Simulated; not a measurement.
## Charge state +1 of V_F (site 2) in CsCaF3 (Pm-3m)

One charge state (+1) of a vacancy in CsCaF3 (Pm-3m), run in a cell of 60 host atoms with 1 F taken out.

Calculated with an electronic-structure code; plane-wave PAW DFT, PBEsol; relaxation and single points of a defect supercell at fixed charge in a uniform background.

### 1. Set-up

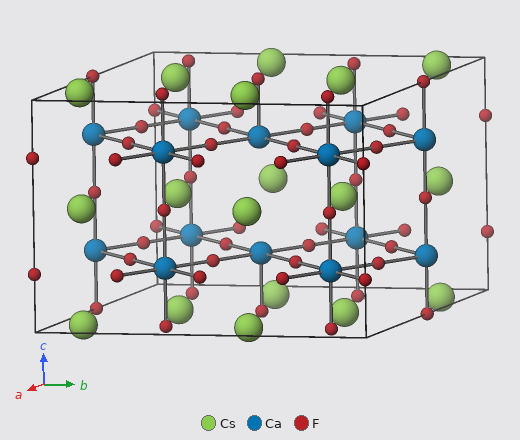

Start, viewed slightly off an axis; caesium green, calcium blue, fluorine red. Some periodic images of atoms are drawn too.

The cell holds 59 atoms: 12 Cs, 12 Ca and 35 F. Its edges and angles: a = 10.048 Å, b = 12.710 Å, c = 8.987 Å, α = 90.0°, β = 90.0°, γ = 108.4°. It derives from CsCaF3 (space group Pm-3m). Nearest the centre at fractional (0.667, 0.417, 0.500): Ca6 at 2.25 Å, Ca21 at 2.25 Å, F9 at 3.18 Å, F24 at 3.18 Å, Cs45 at 3.18 Å, Cs18 at 3.18 Å, F11 at 3.18 Å, F26 at 3.18 Å. The cell carries charge +1.

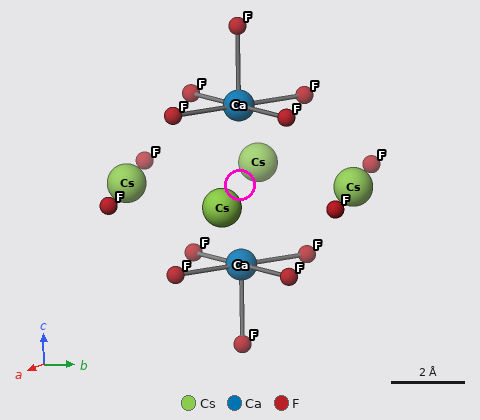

The atoms within 5 Å of the centre. A ring marks the centre wherever it is empty.

Screening for the image-charge correction: ε∞ = 2.41, ε0 = 9.75, from a response run on this crystal (DFPT, PBEsol) at that run's own cell.

The cell's shortest repeat is 9.0 Å.

### 2. Relaxation, PBEsol

Random displacements of about 0.05 Å break the site symmetry at the start, so that the relaxation can reach a distorted minimum if there is one. Forces are taken at one point at (¼, ¼, ¼). The cell holds 1 electron fewer than the neutral one, with a uniform background that keeps it neutral on the whole.

qp1.relax/input.yaml

```yaml
crystal:
  lattice:
    - [8.98746522, 4.49373261, 0.0]
    - [-8.98746522, 8.98746522, 0.0]
    - [0.0, 0.0, 8.98746522]
  atoms:
    - { symbol: Cs, position: [0.0, 0.0, 0.0] }
    - { symbol: Cs, position: [0.33333333, 0.33333333, 0.0] }
    - { symbol: Cs, position: [0.66666667, 0.16666667, 0.0] }
    - { symbol: Ca, position: [0.0, 0.25, 0.25] }
    - { symbol: Ca, position: [0.33333333, 0.08333333, 0.25] }
    - { symbol: Ca, position: [0.66666667, 0.41666667, 0.25] }
    - { symbol: F, position: [0.16666667, 0.16666667, 0.25] }
    - { symbol: F, position: [0.5, 0.0, 0.25] }
    - { symbol: F, position: [0.83333333, 0.33333333, 0.25] }
    - { symbol: F, position: [0.16666667, 0.41666667, 0.25] }
    - { symbol: F, position: [0.5, 0.25, 0.25] }
    - { symbol: F, position: [0.83333333, 0.08333333, 0.25] }
    - { symbol: F, position: [0.0, 0.25, 0.0] }
    - { symbol: F, position: [0.33333333, 0.08333333, 0.0] }
    - { symbol: F, position: [0.66666667, 0.41666667, 0.0] }
    - { symbol: Cs, position: [0.0, 0.0, 0.5] }
    - { symbol: Cs, position: [0.33333333, 0.33333333, 0.5] }
    - { symbol: Cs, position: [0.66666667, 0.16666667, 0.5] }
    - { symbol: Ca, position: [0.0, 0.25, 0.75] }
    - { symbol: Ca, position: [0.33333333, 0.08333333, 0.75] }
    - { symbol: Ca, position: [0.66666667, 0.41666667, 0.75] }
    - { symbol: F, position: [0.16666667, 0.16666667, 0.75] }
    - { symbol: F, position: [0.5, 0.0, 0.75] }
    - { symbol: F, position: [0.83333333, 0.33333333, 0.75] }
    - { symbol: F, position: [0.16666667, 0.41666667, 0.75] }
    - { symbol: F, position: [0.5, 0.25, 0.75] }
    - { symbol: F, position: [0.83333333, 0.08333333, 0.75] }
    - { symbol: F, position: [0.0, 0.25, 0.5] }
    - { symbol: F, position: [0.33333333, 0.08333333, 0.5] }
    - { symbol: Cs, position: [0.0, 0.5, 0.0] }
    - { symbol: Cs, position: [0.33333333, 0.83333333, 0.0] }
    - { symbol: Cs, position: [0.66666667, 0.66666667, 0.0] }
    - { symbol: Ca, position: [0.0, 0.75, 0.25] }
    - { symbol: Ca, position: [0.33333333, 0.58333333, 0.25] }
    - { symbol: Ca, position: [0.66666667, 0.91666667, 0.25] }
    - { symbol: F, position: [0.16666667, 0.66666667, 0.25] }
    - { symbol: F, position: [0.5, 0.5, 0.25] }
    - { symbol: F, position: [0.83333333, 0.83333333, 0.25] }
    - { symbol: F, position: [0.16666667, 0.91666667, 0.25] }
    - { symbol: F, position: [0.5, 0.75, 0.25] }
    - { symbol: F, position: [0.83333333, 0.58333333, 0.25] }
    - { symbol: F, position: [0.0, 0.75, 0.0] }
    - { symbol: F, position: [0.33333333, 0.58333333, 0.0] }
    - { symbol: F, position: [0.66666667, 0.91666667, 0.0] }
    - { symbol: Cs, position: [0.0, 0.5, 0.5] }
    - { symbol: Cs, position: [0.33333333, 0.83333333, 0.5] }
    - { symbol: Cs, position: [0.66666667, 0.66666667, 0.5] }
    - { symbol: Ca, position: [0.0, 0.75, 0.75] }
    - { symbol: Ca, position: [0.33333333, 0.58333333, 0.75] }
    - { symbol: Ca, position: [0.66666667, 0.91666667, 0.75] }
    - { symbol: F, position: [0.16666667, 0.66666667, 0.75] }
    - { symbol: F, position: [0.5, 0.5, 0.75] }
    - { symbol: F, position: [0.83333333, 0.83333333, 0.75] }
    - { symbol: F, position: [0.16666667, 0.91666667, 0.75] }
    - { symbol: F, position: [0.5, 0.75, 0.75] }
    - { symbol: F, position: [0.83333333, 0.58333333, 0.75] }
    - { symbol: F, position: [0.0, 0.75, 0.5] }
    - { symbol: F, position: [0.33333333, 0.58333333, 0.5] }
    - { symbol: F, position: [0.66666667, 0.91666667, 0.5] }
  host:
    repeats: [1, 2, 2]
    atoms:
      - { symbol: Cs, position: [0.0, 0.0, 0.0] }
      - { symbol: Cs, position: [0.33333333, 0.66666667, 0.0] }
      # ... 13 more atoms of the perfect host
total_charge: 1
basis:
  ecutwfc: 420
  xc_grid: 2
hamiltonian:
  xc: pbesol
kpoints:
  mp_grid: { grid: [1, 1, 1], shift: [0.25, 0.25, 0.25] }
scf:
  occupations: { method: fixed }
  max_iter: 80
output:
  forces: true
  charged_corrections:
    epsilon: 2.41
    static_epsilon: 9.75
    defect_position: [0.666667, 0.416667, 0.5]
relax:
  f_tol: 0.02
  max_steps: 80
  random_displacement: { amplitude: 0.05, seed: 1587 }
checkpoint:
  write: "../qp1.relax.run"
  compress: false
  write_wavefunctions: true
  write_every: 100000
```

On the command line:

```console
dft run input.yaml --threads 4 --pin off --max-ram 7536MiB --backend cpu --events-out ev --progress --plain --runs-dir out
```

Numbers of over 12 decimals in the logs are rounded to 6 here.

The program printed:

```text
[... repeated set-up lines and file paths are left out, and long positions are rounded to six places ...]
Engine: dft, aarch64-unknown-linux-gnu
Pseudopotentials: kind: paw
Pseudopotential: Cs, paw, valence charge 9, recommended cutoff 420 eV (normal), Cs.paw
Pseudopotential: Ca, paw, valence charge 10, recommended cutoff 420 eV (normal), Ca.paw
Pseudopotential: F, paw, valence charge 7, recommended cutoff 420 eV (normal), F.paw
Functional definition: PBEsol
  exchange = pbesol_x
  correlation = pbesol_c
Crystal: 59 atoms, lattice volume = 1088.937 Å³
Basis set: ecut = 420 eV, 21293 PW (Γ), exchange–correlation on 144×180×128 points (8 copies of the dense FFT grid, shifted against one another)
Bands: 295, of which v1, the nominal top of the filled ones, is band 236 counted from 1 (235 counted from 0)
Symmetry: 1 space group operations
k-points: 1
Non-local potential: Cs, projectors of the file, l = 0: 3, l = 1: 2, l = 2: 2, l = 3: 2
Non-local potential: Ca, projectors of the file, l = 0: 3, l = 1: 2, l = 2: 2
Non-local potential: F, projectors of the file, l = 0: 2, l = 1: 2, l = 2: 1
PAW form: soft (Blöchl's): semilocal exchange-correlation on the pseudo side does not see the compensation charge
PAW frozen core: Cs, regenerated for the run's functional, and the local potential with it (the file was generated under x = pbe(κ = 0.804, μ = 0.219515), c = pbe(β = 0.066725))
PAW frozen core: Ca, regenerated for the run's functional, and the local potential with it (the file was generated under x = pbe(κ = 0.804, μ = 0.219515), c = pbe(β = 0.066725))
PAW frozen core: F, regenerated for the run's functional, and the local potential with it (the file was generated under x = pbe(κ = 0.804, μ = 0.219515), c = pbe(β = 0.066725))
PAW one-centre angular grid: Cs, 194 points (default); XC on 64 Gauss nodes
PAW one-centre angular grid: Ca, 110 points (default); XC on 64 Gauss nodes
PAW one-centre angular grid: F, 110 points (default); XC on 64 Gauss nodes
Initial density: superposition of atomic densities (neutral atoms scaled as one to the charged cell's electrons: chi_scale 0, normalization atom), corrected by the library's trained network
Initial wavefunctions: pseudopotential atomic-orbital guess
Functional: x = pbesol(κ = 0.804, μ = 0.123457), c = pbesol(β = 0.046)
SCF iter   1: F=—  HF=-116681.803213 eV  |F-HF|=—  |Δ(HF+E_count)|=         —  Δρ=6.32e-3  dr2=7.78e-1  ethr=1.77e-3  ⟨swp⟩=8.0  Hψ=875  notcnv=0  defer=56
preconditioner: auto → Resta (q_TF=auto, 2.373 Å⁻¹)  ε∞=3.0  [insulator: Δε(μ)=4.934 eV  Ē_g=16.927 eV  n_scr=240 (ndim 8)  ℏωp=23.8 eV  f_vac=0.023  ε∞_Penn≈3.0]
SCF iter   2: F=—  HF=-116681.642339 eV  |F-HF|=—  |Δ(HF+E_count)|=   1.61e-1  Δρ=2.26e-3  dr2=2.41e-1  ethr=1.65e-4  ⟨swp⟩=3.0  Hψ=425  notcnv=0  defer=57
SCF iter   3: F=—  HF=-116681.605491 eV  |F-HF|=—  |Δ(HF+E_count)|=   3.68e-2  Δρ=2.05e-3  dr2=7.35e-2  ethr=5.10e-5  ⟨swp⟩=4.0  Hψ=435  notcnv=0  defer=57
SCF iter   4: F=—  HF=-116681.607601 eV  |F-HF|=—  |Δ(HF+E_count)|=   2.11e-3  Δρ=4.85e-4  dr2=3.55e-3  ethr=1.56e-5  ⟨swp⟩=4.0  Hψ=557  notcnv=0  defer=57
SCF iter   5: F=—  HF=-116681.613099 eV  |F-HF|=—  |Δ(HF+E_count)|=   5.50e-3  Δρ=1.25e-4  dr2=1.90e-4  ethr=7.53e-7  ⟨swp⟩=4.0  Hψ=483  notcnv=0  defer=57
SCF iter   6: F=—  HF=-116681.613652 eV  |F-HF|=—  |Δ(HF+E_count)|=   5.53e-4  Δρ=9.72e-5  dr2=6.77e-5  ethr=4.02e-8  ⟨swp⟩=3.0  Hψ=534  notcnv=0  defer=57
SCF iter   7: F=-116681.613671 eV  HF=-116681.613669 eV  |F-HF|=2.22e-6  |Δ(HF+E_count)|=   1.69e-5  Δρ=3.05e-5  dr2=7.84e-6  ethr=2.12e-9  ⟨swp⟩=3.0  Hψ=998  notcnv=0
SCF 1 converged in 7 iterations: F = -116681.613671 eV  dr2 = 7.84e-6
  greatest PAW one-centre occupation: 0.996 electrons in one spin orbital (limit 2), on the Ca atom at site 33 (counted from 0), in its partial waves of l = 0
relax step   1: F+E_penalty+E_count = -116681.61367120 eV  Δ(F+E_penalty+E_count) = +0.000e0 eV  max|allowed force component| = 1.803e0 eV/Å  Δτ_max = 0.0000 Å  (7 SCF iters, dr2 threshold 1.00e-5 eV, accepted)
[... the SCF cycles and remarks between the steps are left out from here to the last step ...]
relax step   2: F+E_penalty+E_count = -116682.50492216 eV  Δ(F+E_penalty+E_count) = -8.913e-1 eV  max|allowed force component| = 3.536e-1 eV/Å  Δτ_max = 0.1988 Å  (7 SCF iters, dr2 threshold 1.00e-4 eV, accepted)
relax step   3: F+E_penalty+E_count = -116682.67650896 eV  Δ(F+E_penalty+E_count) = -1.716e-1 eV  max|allowed force component| = 1.400e-1 eV/Å  Δτ_max = 0.1408 Å  (7 SCF iters, dr2 threshold 7.82e-6 eV, accepted)
relax step   4: F+E_penalty+E_count = -116682.68324811 eV  Δ(F+E_penalty+E_count) = -6.739e-3 eV  max|allowed force component| = 2.783e-2 eV/Å  Δτ_max = 0.0193 Å  (6 SCF iters, dr2 threshold 1.23e-6 eV, accepted)
SCF iter   1: F=—  HF=-116682.688421 eV  |F-HF|=—  |Δ(HF+E_count)|=         —  Δρ=1.25e-3  dr2=8.95e-3  ethr=3.38e-5  ⟨swp⟩=5.0  Hψ=547  notcnv=0  defer=57
SCF iter   2: F=—  HF=-116682.685687 eV  |F-HF|=—  |Δ(HF+E_count)|=   2.73e-3  Δρ=5.64e-4  dr2=1.67e-3  ethr=1.90e-6  ⟨swp⟩=2.0  Hψ=388  notcnv=0  defer=57
SCF iter   3: F=—  HF=-116682.685243 eV  |F-HF|=—  |Δ(HF+E_count)|=   4.44e-4  Δρ=9.49e-5  dr2=3.77e-5  ethr=3.54e-7  ⟨swp⟩=2.0  Hψ=460  notcnv=0  defer=57
SCF iter   4: F=—  HF=-116682.685321 eV  |F-HF|=—  |Δ(HF+E_count)|=   7.80e-5  Δρ=4.93e-5  dr2=1.41e-5  ethr=7.98e-9  ⟨swp⟩=3.0  Hψ=480  notcnv=0  defer=56
SCF iter   5: F=—  HF=-116682.685320 eV  |F-HF|=—  |Δ(HF+E_count)|=   1.11e-6  Δρ=1.79e-5  dr2=2.07e-6  ethr=2.99e-9  ⟨swp⟩=2.0  Hψ=466  notcnv=0  defer=56
SCF iter   6: F=—  HF=-116682.685320 eV  |F-HF|=—  |Δ(HF+E_count)|=   1.44e-7  Δρ=5.02e-6  dr2=2.17e-7  ethr=4.39e-10  ⟨swp⟩=2.0  Hψ=467  notcnv=0  defer=56
SCF iter   7: F=-116682.685320 eV  HF=-116682.685320 eV  |F-HF|=2.62e-8  |Δ(HF+E_count)|=   5.31e-8  Δρ=2.32e-6  dr2=3.62e-8  ethr=2.12e-11  ⟨swp⟩=4.0  Hψ=845  notcnv=0
SCF 5 converged in 7 iterations: F = -116682.685320 eV  dr2 = 3.62e-8
relax step   5: F+E_penalty+E_count = -116682.68531990 eV  Δ(F+E_penalty+E_count) = -2.072e-3 eV  max|allowed force component| = 3.656e-3 eV/Å  Δτ_max = 0.0204 Å  (7 SCF iters, accepted)
NSCF: frozen V_eff on 1 k-points
the band table was solved once a step of the walk had ended and its energy, with any forces and stress, was formed, with the checks that follow a solve (1375 applications of the Hamiltonian). They found nothing against the state; [...]
SCF converged after 7 iterations
Free energy (F): -116682.685320 eV
Harris-Foulkes:  -116682.685320 eV  (|F-HF|=2.62e-8)
Internal energy: -116682.685320 eV  (E = F + TS)
E sigma→0 (E₀):  -116682.685320 eV
Fermi energy:    2.702076 eV
--- Per-component energies (eV) ---
  E_band       = -2958.017903
  E_kinetic    = 12289.543396
  E_local      = -34135.526407  (includes V_loc(G=0)·N_el)
  E_nonlocal   = 3727.876648
  E_hartree    = 12821.568395
  E_xc         = -6483.225356
  E_vxc        = -7144.902973  (∫ρ·V_xc dr)
  E_paw        = -76618.462261  (= ΣΔE_a)
  E_vpaw       = -3338.201023  (= ΣTr[D̂ρ^β])
  E_aug_tail   = 0.071147  (compensation charges beyond the density's cutoff)
  E_ewald      = -28289.171826
  E_core_change = 4.640945  (= ΣΔE_core)
  E_smearing   = -0.000000  (= −TS)
  E_closure    = -0.000000  (closes the sum)
  E_deformation_potential = 14.533096  (in the stress; not in F)
  Σ components = -116682.685320   (vs F -116682.685320, Δ=0.00e0)
--- Forces (eV/Å), atoms counted from 1 ---
  atom   1  Cs    -0.00143496     0.00123262    -0.00012622
  atom   2  Cs    -0.00053529    -0.00185159    -0.00004817
  [... 3 atoms left out ...]
  atom   6  Ca     0.00025804    -0.00073761    -0.00017064
  [... 2 atoms left out ...]
  atom   9  F     -0.00050710    -0.00027874    -0.00029375
  [... 1 atom left out ...]
  atom  11  F     -0.00065454     0.00135769     0.00105170
  [... 6 atoms left out ...]
  atom  18  Cs    -0.00155677    -0.00111035    -0.00033161
  [... 2 atoms left out ...]
  atom  21  Ca     0.00028393     0.00011645    -0.00039499
  [... 2 atoms left out ...]
  atom  24  F     -0.00072017    -0.00035115     0.00071257
  [... 1 atom left out ...]
  atom  26  F     -0.00051761     0.00107745    -0.00153214
  [... 14 atoms left out ...]
  atom  41  F     -0.00092381    -0.00151863     0.00115066
  [... 3 atoms left out ...]
  atom  45  Cs     0.00306551    -0.00153376    -0.00003609
  [... 10 atoms left out ...]
  atom  56  F     -0.00063625    -0.00091534    -0.00192999
  [... 3 atoms left out ...]
  max |Σ_I F_I| component: 1.54e-5 eV/Å
--- Charged-cell corrections in eV (Makov–Payne, q = +1.000 e, ε = 9.750) ---
  F (periodic)     = -116682.685320  (uncorrected; the corrections below are reported, never added to it)
  E_corr1          = +0.199289  (monopole, q²α_M/2εL)
  F Makov-Payne    = -116682.486031  (F + E_corr1; no measured alignment; for a localised charge, not one spread in a band: unchecked)
  no potential alignment in this run, which stands beside a crystal: run the host's input off dft write-host-input, and read the two finished runs by dft place-levels (neither reads a slab, a wire or a sheet, whose cell leaves a vacuum)
--- Band table (eV) ---
  k-point 0: bands = ["-33.1973", "-33.1919", "-32.6729", "-32.6709", [... 287 left out ...] "12.4089", "12.4365", "12.4475", "12.5161"]
--- Relaxed structure (5 steps of the walk, 5 accepted, 0 SCFs on fresh bases) ---
  F+E_penalty+E_count = -116682.68531990 eV   max|allowed force component| = 3.656e-3 eV/Å
  atoms:
    - { symbol: Cs, position: [8.994059123693849e-5, 0.000128, 0.000316] }
    - { symbol: Cs, position: [0.322199, 0.330501, 0.000290] }
    [... 3 atoms left out ...]
    - { symbol: Ca, position: [0.666425, 0.417237, 0.237427] }
    [... 2 atoms left out ...]
    - { symbol: F, position: [0.828441, 0.336225, 0.270324] }
    [... 1 atom left out ...]
    - { symbol: F, position: [0.503136, 0.254655, 0.268222] }
    [... 6 atoms left out ...]
    - { symbol: Cs, position: [0.664752, 0.156345, 0.500321] }
    [... 2 atoms left out ...]
    - { symbol: Ca, position: [0.666393, 0.417230, 0.763238] }
    [... 2 atoms left out ...]
    - { symbol: F, position: [0.828418, 0.336237, 0.730201] }
    [... 1 atom left out ...]
    - { symbol: F, position: [0.503121, 0.254654, 0.732443] }
    [... 14 atoms left out ...]
    - { symbol: F, position: [0.829754, 0.579787, 0.268222] }
    [... 3 atoms left out ...]
    - { symbol: Cs, position: [0.014070, 0.505335, 0.500312] }
    [... 10 atoms left out ...]
    - { symbol: F, position: [0.829706, 0.579792, 0.732546] }
    [... 3 atoms left out ...]
```

It took 65 s on 4 threads of Arm Neoverse V2, shared host; peak memory 2 GiB.

The steps of the relaxation:

```csv
step,energy less that of the first step (eV),largest force component (eV/Å)
1,0.0000,1.8027
2,-0.8913,0.3536
3,-1.0628,0.1400
4,-1.0696,0.0278
5,-1.0716,0.0037
```

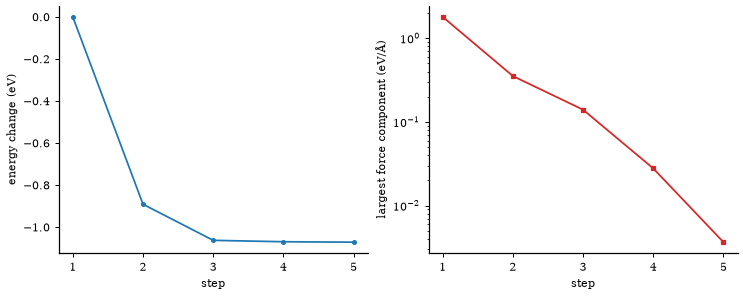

Energy and largest force along the relaxation.

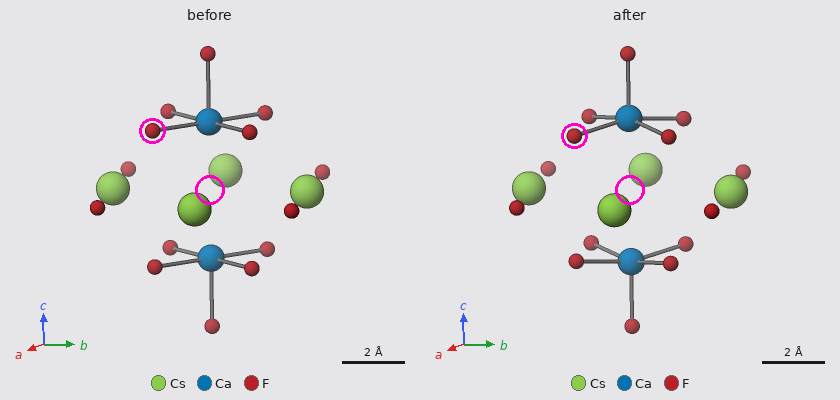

Before and after: the atoms that start within 5 Å of the centre. F24, which moves most, is ringed if it is among them. A ring with no atom in it marks the empty centre.

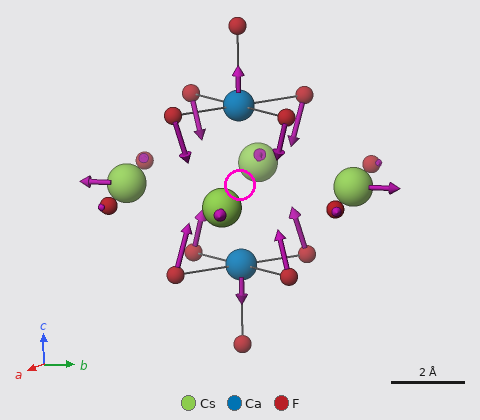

Displacements in the relaxation from the typed sites near the centre, exaggerated, the mean shift taken out; the longest in the cell stands for 0.19 Å. A ring marks the centre wherever it is empty.

The atoms that moved most (Å, from the sites as typed, ahead of the random displacement, the mean shift of all atoms taken out):

```csv
atom,dx,dy,dz,length
F24,-0.063,0.000,-0.181,0.191
F9,-0.062,0.000,0.180,0.190
F37,0.063,0.001,0.179,0.190
F52,0.062,0.000,-0.179,0.189
F11,-0.006,0.052,0.161,0.169
F41,0.007,-0.052,0.161,0.169
F26,-0.006,0.052,-0.161,0.169
F56,0.007,-0.052,-0.160,0.168
```

The largest force component ends at 0.0037 eV/Å, within the tolerance of 0.02 eV/Å. The energy fell by 1.07 eV, counted from the randomly displaced start.

The atoms nearest to the centre after the run:

```csv
atom,distance (Å)
Ca6,2.360
Ca21,2.366
F9,3.000
F24,3.003
F37,3.011
F52,3.015
F11,3.023
F26,3.027
F41,3.029
F56,3.034
```

(Continued in part 2 of 2.)

[Logs are printed without paths, hosts, clocks, repeated set-up lines and the standing remarks that a program may print on its own settings, such as how far it seeks lower states.]

[Hosts, paths, dates, database ids (printed as entryN), source tags and the programs' standing remarks are cut or masked in the printed files.]

[A defect's name tells the site on which it was built; relaxed atoms can leave that site.]

[For some hosts the program warned that the k-mesh of the response run may be too coarse for force constants and the static dielectric constant; such warnings are not shown here.]
